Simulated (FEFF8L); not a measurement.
# Fine structure above the Ca K edge of CaRu₂P₂

CaRu₂P₂ in the tetragonal space group I4/mmm; a = 4.047 Å and c = 9.927 Å. The EXAFS of the Ca atoms was computed with FEFF from the structure: scattering paths within 6 Å, amplitude factor 1. Left: the oscillations, weighted by k². Right: the size of their Fourier transform over k from 3 to 14.5 1/Å. Ticks at the foot mark the neighbours' distances.

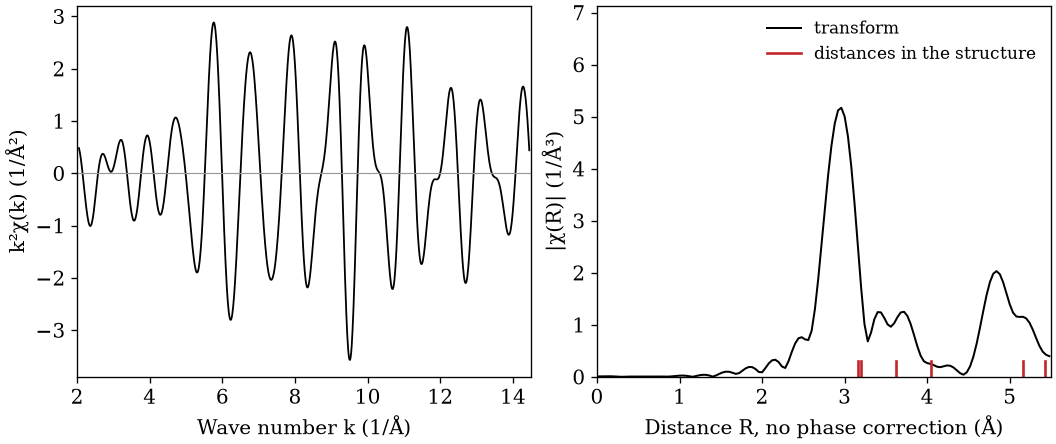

The nearest neighbours are eight P at 3.16 Å, eight Ru at 3.20 Å, two P at 3.62 Å and four Ca at 4.05 Å. The transform's peaks needn't stand at these distances: no phase correction is made, shells interfere, scattering over several neighbours adds peaks of its own, and a heavy neighbour alone can give two peaks. The curves are for 20 K; the thermal damping follows a Debye model with 350 K, an assumed value. As all pairs share one Debye temperature, stiff bonds come out too soft and soft ones too stiff. The cell comes from a calculation, not from diffraction.

Run time: 6.1 s on 1 thread of Arm Neoverse V2, shared host (FEFF8L, EXAFS paths, CaP2Ru2, core hole full).
